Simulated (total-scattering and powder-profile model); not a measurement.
# SiO₂: one structure, two pair distribution functions

SiO₂ (space group P2₁3, No. 198), with a = 7.160 Å. Both functions were computed from this structure, cut at Q = 20 Å⁻¹.

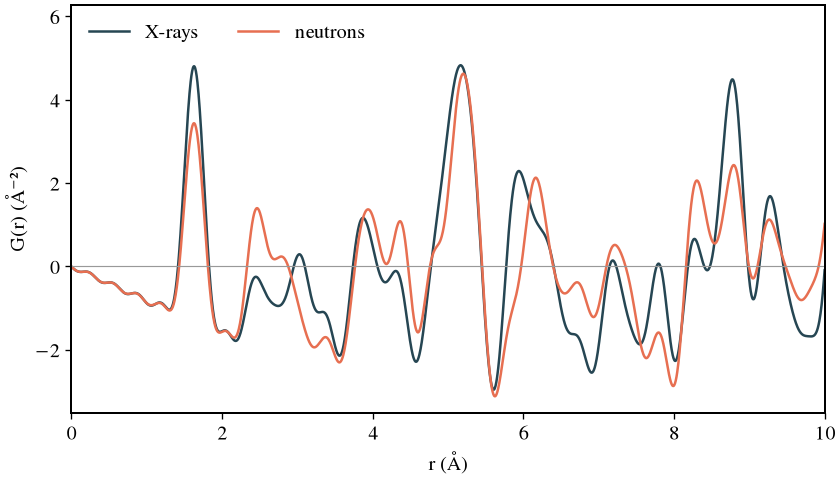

Every pair of atoms contributes at the same distance to both curves, but not with the same weight, since it counts by the product of what both atoms scatter. Si–Si pairs, nearest at 3.05 Å, have a weight of 1.96 with X-rays and 0.62 with neutrons (1 would be a pair of average scatterers). X-rays weigh atoms by their electrons (Si 14 and O 8), neutrons by nuclear scattering lengths (Si 4.1 fm and O 5.8 fm). This is not the usual form of SiO₂, which has the space group P3₁21.
